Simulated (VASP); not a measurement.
# GaN: density of states

GaN in the hexagonal space group P6₃mc, with a = 3.157 Å and c = 5.148 Å. Computed with LDA in VASP (a plane-wave cutoff of 520 eV and 17 × 17 × 9 k-points). The cell was relaxed with LDA. Zero is the top of the valence band.

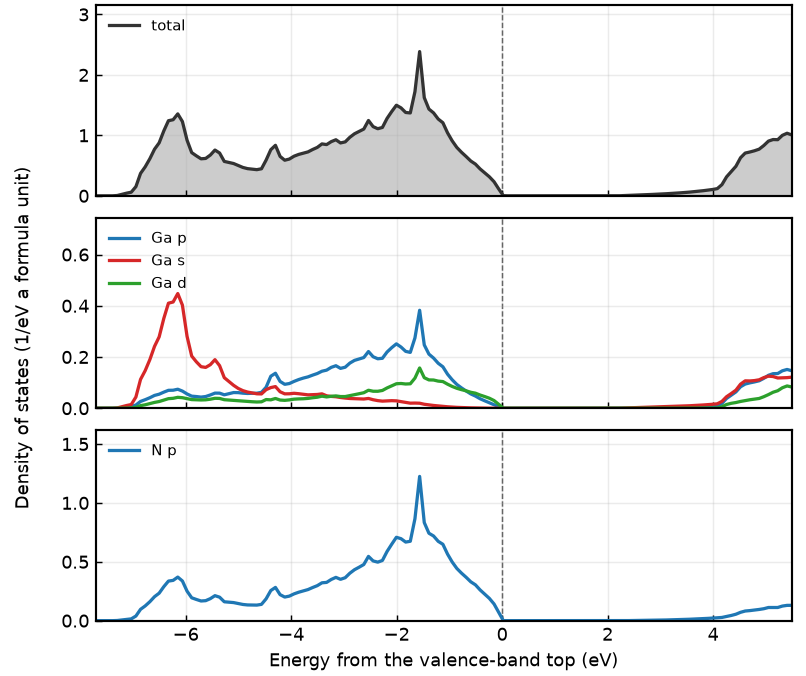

Between 0 and 2.11 eV the mesh has no states: that is the gap. From about −7.2 eV up to zero the filled states follow one another without a break and hold 6 electrons a formula unit; taken together they are mainly N p (about 40 %). The run's other 12 electrons a formula unit lie deeper. Gaps from LDA tend to fall short of measured ones. Just above the gap the states are so sparse that the curve seems empty up to about 2.7 eV. Shares are parts of the total, and like the curves by orbital they count only what lies inside spheres round the atoms.

Run time: 78 s on 2 MPI ranks of Intel Xeon 6975P-C (Granite Rapids), shared host (VASP, SCF and DOS, LDA, GaN, 4 atoms, k-mesh 17×17×9, cutoff 520 eV).
